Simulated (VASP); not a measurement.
**ZnInGaO4: dielectric calculation (part 1 of 2)**

System: ZnInGaO4 (R3m, 7 atoms in the cell).
Method: Kohn-Sham DFT of a periodic cell, PBE, VASP PAW PBE potentials, recommended, no spin polarisation (VASP 6.6.1).

The structure derives from a Materials Project entry. It belongs to a series of runs on one base structure; here: grid = ENCUT=250 k=3x3x3 EDIFF=1e-08 PREC=Accurate LREAL=False SIGMA=0.01.

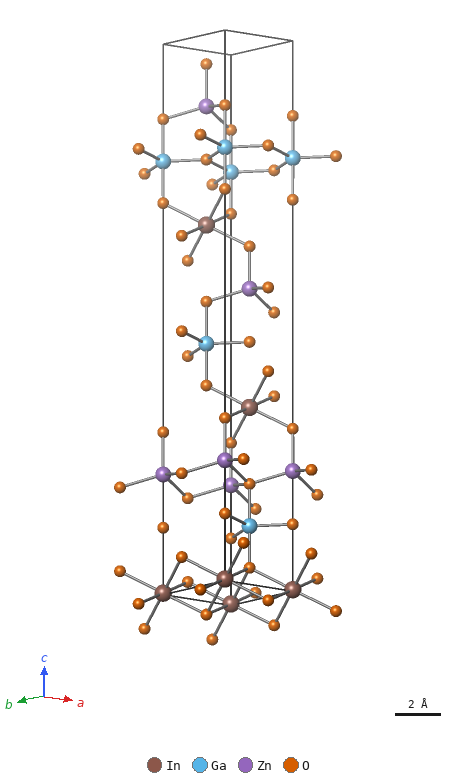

**Figure 1.** The structure (ball-and-stick view of the cell 3 times as large as that of the calculation, set on its symmetry axes, seen at an oblique angle; bonded neighbours outside the cell are drawn too). An atom can appear more than once, as a periodic image.

INCAR:
```
  PREC = Accurate
  ENCUT = 250
  EDIFF = 1E-8
  ISMEAR = 0
  SIGMA = 0.01
  LREAL = False
  LASPH = True
  NELM = 100
  ALGO = Normal
  ISIF = 2
  LWAVE = False
  LCHARG = False
  GGA = PE
  LEPSILON = True
```

KPOINTS:
```
regular mesh
0
Gamma
  3 3 3
```

POSCAR:
```
ZnInGaO4
1.0
    1.6803268679      0.9701371695      8.7134054620
   -1.6803268679      0.9701371695      8.7134054620
    0.0000000000     -1.9402743390      8.7134054620
In Ga Zn O
1 1 1 4
Direct
    0.0027680000      0.0027680000      0.0027680000
    0.7870340000      0.7870340000      0.7870340000
    0.2183820000      0.2183820000      0.2183820000
    0.8635990000      0.8635990000      0.8635990000
    0.1217170000      0.1217170000      0.1217170000
    0.7113580000      0.7113580000      0.7113580000
    0.2951430000      0.2951430000      0.2951430000
```

Hardware: 1 thread of Intel Xeon (Sapphire Rapids), 256 GiB of memory available, shared host.

Run as:
```bash
cat potpaw_PBE.64/In_d/POTCAR potpaw_PBE.64/Ga_d/POTCAR potpaw_PBE.64/Zn/POTCAR potpaw_PBE.64/O/POTCAR > POTCAR
mpirun -np 1 vasp_std > vasp.out
```

OSZICAR:
```
N       E                     dE             d eps       ncg     rms          rms(c)
DAV:   1     0.507378279656E+03    0.50738E+03   -0.19691E+04   460   0.155E+03
DAV:   2     0.231216569003E+02   -0.48426E+03   -0.46584E+03   509   0.426E+02
DAV:   3    -0.399565170912E+02   -0.63078E+02   -0.62066E+02   489   0.157E+02
DAV:   4    -0.427772609514E+02   -0.28207E+01   -0.28030E+01   606   0.356E+01
DAV:   5    -0.428382930613E+02   -0.61032E-01   -0.60941E-01   534   0.453E+00    0.142E+01
DAV:   6    -0.392264637636E+02    0.36118E+01   -0.84597E+00   795   0.492E+01    0.895E+00
DAV:   7    -0.390851666261E+02    0.14130E+00   -0.19272E+00   507   0.764E+00    0.455E+00
DAV:   8    -0.389987363899E+02    0.86430E-01   -0.24417E-01   672   0.456E+00    0.130E+00
DAV:   9    -0.389865443986E+02    0.12192E-01   -0.50195E-02   747   0.489E+00    0.339E-01
DAV:  10    -0.389879607976E+02   -0.14164E-02   -0.11469E-02   494   0.811E-01    0.152E-01
[... 162 further cycles ...]
RMM:  13    -0.138199166052E+01    0.37517E-05   -0.12745E-06   813   0.160E-03    0.110E-03
RMM:  14    -0.138199005771E+01    0.16028E-05    0.48348E-07   813   0.796E-04    0.174E-04
RMM:  15    -0.138199137459E+01   -0.13169E-05   -0.92932E-07   790   0.447E-04    0.546E-04
RMM:  16    -0.138199087525E+01    0.49934E-06    0.22668E-07   717   0.227E-04    0.416E-04
RMM:  17    -0.138199010723E+01    0.76802E-06    0.50287E-08   708   0.151E-04    0.332E-04
RMM:  18    -0.138199033781E+01   -0.23058E-06   -0.44553E-07   629   0.120E-04    0.369E-04
RMM:  19    -0.138199020944E+01    0.12837E-06   -0.85967E-07   470   0.660E-05    0.132E-04
RMM:  20    -0.138199010436E+01    0.10507E-06   -0.28127E-07   391   0.510E-05    0.687E-05
RMM:  21    -0.138198996584E+01    0.13853E-06   -0.67063E-08   378   0.473E-05    0.108E-05
RMM:  22    -0.138198990821E+01    0.57630E-07    0.11408E-07   311   0.410E-05    0.721E-06
```

Parts of OUTCAR:
```
PREC = Accurate
   ENCUT = 250
   EDIFF = 1E-8
   ISMEAR = 0
   LREAL = False
   LASPH = True
   NELM = 100
   ISIF = 2
   GGA = PE
   LEPSILON = True

 Found      6 irreducible k-points:

 Following reciprocal coordinates:
            Coordinates               Weight
  0.000000  0.000000  0.000000      1.000000
  0.333333 -0.000000 -0.000000      6.000000
  0.333333  0.333333 -0.000000      6.000000
 -0.333333  0.333333  0.000000      6.000000
  0.333333  0.333333  0.333333      2.000000
 -0.333333  0.333333  0.333333      6.000000
   k-points           NKPTS =      6   k-points in BZ     NKDIM =      6   number of bands    NBANDS=     37
   number of dos      NEDOS =    301   number of ions     NIONS =      7
   total plane-waves  NPLWV = 110592
   dimension x,y,z NGX =    48 NGY =   48 NGZ =   48
   dimension x,y,z NGXF=    96 NGYF=   96 NGZF=   96
   ions per type =               1   1   1   4
   NGX,Y,Z   is equivalent  to a cutoff of   8.94,  8.94,  8.94 a.u.
   NGXF,Y,Z  is equivalent  to a cutoff of  17.88, 17.88, 17.88 a.u.
 SYSTEM =  unknown system
   PREC   = accura    normal or accurate (medium, high low for compatibility)
   ISTART =      0    job   : 0-new  1-cont  2-samecut
   ICHARG =      2    charge: 1-file 2-atom 10-const
   ISPIN  =      1    spin polarized calculation?
   LNONCOLLINEAR =      F non collinear calculations
   LSORBIT =      F    spin-orbit coupling
   LASPH  =      T    aspherical Exc in radial PAW
   ENCUT  =  250.0 eV  18.37 Ry    4.29 a.u.  11.51 11.51 11.51*2*pi/ulx,y,z
   NELM   =    100;   NELMIN=  2; NELMDL= -5     # of ELM steps
   EDIFF  = 0.1E-07   stopping-criterion for ELM
   LREAL  =      F    real-space projection
   EDIFFG = 0.1E-06   stopping-criterion for IOM
   NSW    =      0    number of steps for IOM
   IBRION =     -1    ionic relax: 0-MD 1-quasi-New 2-CG
   NFREE  =      0    steps in history (QN), initial steepest desc. (CG)
   ISIF   =      2    stress and relaxation
   ISYM   =      2    0-nonsym 1-usesym 2-fastsym
   POTIM  = 0.5000    time-step for ionic-motion
   TEBEG  =    0.0;   TEEND  =   0.0 temperature during run
   PSTRESS=    0.0 pullay stress
   NELECT =      62.0000    total number of electrons
   NUPDOWN=      -1.0000    fix difference up-down
   EMIN   =  10.00;   EMAX   =-10.00  energy-range for DOS
   EFERMI =   0.00;   METHOD = LEGACY
   ISMEAR =     0;   SIGMA  =   0.01  broadening in eV -4-tet -1-fermi 0-gaus
   EFERMI_NEDOS =   21; number of points for ismear=-14 and -15
   IALGO  =     38    algorithm
   IMIX   =      4    mixing-type and parameters
     AMIX     =   0.40;   BMIX     =  1.00
     AMIX_MAG =   1.60;   BMIX_MAG =  1.00
  volume/ion in A,a.u.               =      12.17        82.16
  Fermi-wavevector in a.u.,A,eV,Ry     =   1.472369  2.782374 29.495673  2.167871
  Thomas-Fermi vector in A             =   2.587392
   LORBIT       =      0    0 simple, 1 ext, 2 COOP (PROOUT), +10 PAW based schemes
   GGA     = PE    functional components
   LHFCALC =     F    Hartree Fock is set to
   AEXX    =    0.0000 exact exchange contribution
   IVDW    =     0    specifies the selected vdW correction
   LEPSILON=     T    determine dielectric tensor
   LRPA    =     F    only Hartree local field effects (RPA)
 non-spin polarized calculation
 Gauss-broadening in eV      SIGMA  =   0.01
  energy-cutoff  :      250.00
  volume of cell :       85.22
 maximum number of plane-waves:       781
 NGX is ok and might be reduce to    48
   NGX = 23   NGY = 23   NGZ = 23

--------------------------------------- Ionic step        1  -------------------------------------------

 number of electron      61.9999973 magnetization

 E-fermi :   3.5862     XC(G=0): -10.9940     alpha+bet :-11.3826

 val. band max:        3.4745839548   @ k =   0.3333   0.3333   0.3333
 cond. band min:       4.4422238701   @ k =   0.0000   0.0000   0.0000
 fundamental gap:      0.9676399152
 Fermi energy:         3.5861713662

 k-point     1 :       0.0000    0.0000    0.0000
  band No.  band energies     occupation
      1     -15.3005      2.00000
      2     -14.4217      2.00000
      3     -13.8638      2.00000
      4     -13.4916      2.00000
      5      -9.8053      2.00000
      6      -9.8053      2.00000
      7      -9.4120      2.00000
      8      -9.4120      2.00000
      9      -9.1515      2.00000
     10      -9.0737      2.00000
     11      -9.0737      2.00000
     12      -8.8721      2.00000
     13      -8.7540      2.00000
     14      -8.7540      2.00000
     15      -1.4649      2.00000
     16      -1.4099      2.00000
     17      -1.4099      2.00000
     18      -1.3446      2.00000
     19      -0.3989      2.00000
     20      -0.3989      2.00000
     21      -0.0641      2.00000
     22       1.0697      2.00000
     23       1.0697      2.00000
     24       1.3065      2.00000
     25       2.1138      2.00000
     26       2.1138      2.00000
     27       2.7388      2.00000
     28       2.7388      2.00000
     29       2.9515      2.00000
     30       3.4649      2.00000
     31       3.4649      2.00000
     32       4.4422      0.00000
     33       7.8083      0.00000
     34       8.3975      0.00000
     35       9.3143      0.00000
     36      13.6966      0.00000
     37      13.6966      0.00000

 k-point     2 :       0.3333   -0.0000   -0.0000
  band No.  band energies     occupation
      1     -14.8106      2.00000
      2     -14.0794      2.00000
      3     -13.7836      2.00000
      4     -13.6446      2.00000
      5      -9.6383      2.00000
      6      -9.5869      2.00000
      7      -9.4813      2.00000
      8      -9.4221      2.00000
      9      -9.1612      2.00000
     10      -8.9596      2.00000
     11      -8.9308      2.00000
     12      -8.7725      2.00000
     13      -8.6768      2.00000
     14      -8.2774      2.00000
     15      -2.6982      2.00000
     16      -1.5062      2.00000
     17      -1.2911      2.00000
     18      -1.1391      2.00000
     19      -0.7632      2.00000
     20      -0.6841      2.00000
     21      -0.4001      2.00000
     22       0.1124      2.00000
     23       0.2072      2.00000
     24       0.5895      2.00000
     25       0.8945      2.00000
     26       1.3035      2.00000
     27       1.9036      2.00000
     28       2.5628      2.00000
     29       2.6190      2.00000
     30       3.0138      2.00000
     31       3.1031      2.00000
     32       8.1267      0.00000
     33       8.7652      0.00000
     34       9.6366      0.00000
     35      11.3126      0.00000
     36      12.0892      0.00000
     37      12.4581      0.00000

 k-point     3 :       0.3333    0.3333   -0.0000
  band No.  band energies     occupation
      1     -14.8047      2.00000
      2     -14.0827      2.00000
      3     -13.8057      2.00000
      4     -13.6247      2.00000
      5      -9.6385      2.00000
      6      -9.5867      2.00000
      7      -9.4821      2.00000
      8      -9.4231      2.00000
      9      -9.1678      2.00000
     10      -8.9556      2.00000
     11      -8.9301      2.00000
     12      -8.7715      2.00000
     13      -8.6768      2.00000
     14      -8.2755      2.00000
     15      -2.6624      2.00000
     16      -1.5819      2.00000
     17      -1.2839      2.00000
     18      -1.1331      2.00000
     19      -0.8771      2.00000
     20      -0.5603      2.00000
     21      -0.3895      2.00000
     22       0.0119      2.00000
     23       0.1502      2.00000
     24       0.4933      2.00000
     25       1.1774      2.00000
     26       1.4129      2.00000
     27       1.8875      2.00000
     28       2.4886      2.00000
     29       2.6912      2.00000
     30       2.8511      2.00000
     31       3.1359      2.00000
     32       8.0922      0.00000
     33       8.6601      0.00000
     34       9.8275      0.00000
     35      11.4099      0.00000
     36      11.8554      0.00000
     37      12.6280      0.00000

 k-point     4 :      -0.3333    0.3333    0.0000
  band No.  band energies     occupation
      1     -14.5231      2.00000
      2     -14.0260      2.00000
      3     -13.7730      2.00000
      4     -13.5886      2.00000
      5      -9.5799      2.00000
      6      -9.4908      2.00000
      7      -9.4521      2.00000
      8      -9.4514      2.00000
      9      -9.0563      2.00000
     10      -8.8370      2.00000
     11      -8.8364      2.00000
     12      -8.7465      2.00000
     13      -8.3813      2.00000
     14      -8.3692      2.00000
     15      -2.8895      2.00000
     16      -1.8373      2.00000
     17      -1.5523      2.00000
     18      -1.0337      2.00000
     19      -0.7989      2.00000
     20      -0.6855      2.00000
     21      -0.5435      2.00000
     22      -0.3937      2.00000
     23      -0.1242      2.00000
     24       0.1522      2.00000
     25       0.6238      2.00000
     26       1.0295      2.00000
     27       1.2207      2.00000
     28       2.0293      2.00000
     29       2.2124      2.00000
     30       2.7979      2.00000
     31       3.1719      2.00000
     32       9.8512      0.00000
     33      10.9726      0.00000
     34      11.6206      0.00000
     35      11.9504      0.00000
     36      12.1810      0.00000
     37      12.6497      0.00000
```

The VASP run behind this (7 atoms in its input) took 12 min on one MPI rank of Intel Xeon Platinum 8488C (Sapphire Rapids). The machine was shared with other jobs.
